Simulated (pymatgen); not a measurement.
# BaP₂H₄O₈ in two crystal structures

BaP₂H₄O₈ is shown here in two structures: triclinic P1̄ with a = 7.074 Å, b = 7.434 Å, c = 8.278 Å, α = 100.9°, β = 100.2° and γ = 104.5°, and orthorhombic Pccn with a = 7.789 Å, b = 10.573 Å and c = 8.628 Å; both cells were computed by DFT. Both patterns are computed, not measured: kinematic X-ray intensities for Cu Kα radiation (1.5418 Å) from 0° to 25°, with the atoms at rest and neutral spherical atoms. Lines under 0.5 % of the strongest are left out.

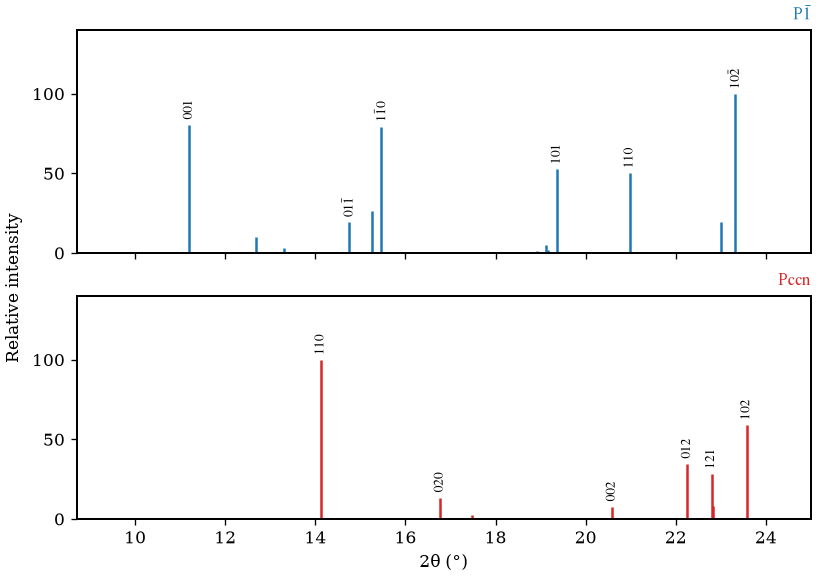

A line at 11.20° (80 %) points to P1̄: Pccn has none within 0.6° of it. A line at 14.12° (100 %) points to Pccn: P1̄ has none within 0.6° of it. The P1̄ form takes 13.4 Å³ an atom, the Pccn form 11.8 Å³. The simulation doesn't tell which of the two is stable.

Run times and hardware (pymatgen, X-ray powder pattern, BaP2H4O8): 2 runs, 1.4 to 1.5 s each, on 1 thread of Arm Neoverse V1, shared host.
